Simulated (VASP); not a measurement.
# How the atoms of SiO₂ vibrate

Quartz (SiO₂) in the trigonal space group P3₂21. The arrows show how the atoms move in one of the vibrations at the zone centre; half a period later all arrows turn round. Modes computed with PBEsol in VASP (6 × 6 × 4 k-points), at the computed lattice constants.

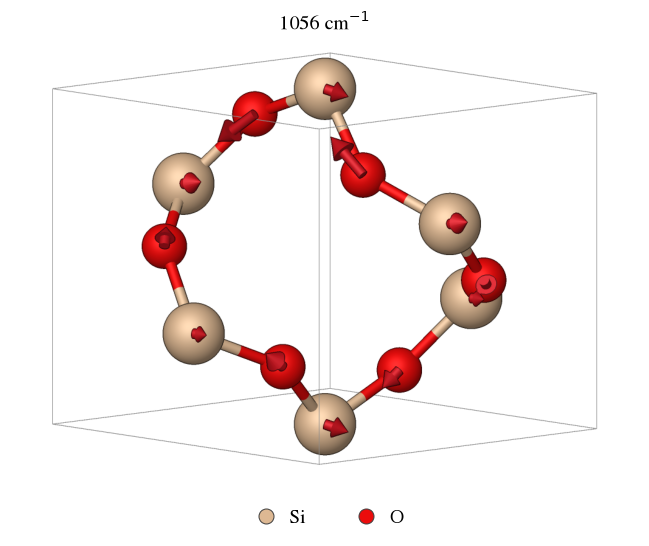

The mode at 1056 cm⁻¹ is twofold, so the motion can also point elsewhere; in it O has 76 % of the kinetic energy.

Cost of the run (VASP, finite displacements, PBEsol, SiO2, 9 atoms, k-mesh 6×6×4, cutoff 520 eV): 3.2 min of wall time on 16 MPI ranks of Intel Xeon 6975P-C (Granite Rapids), shared host.
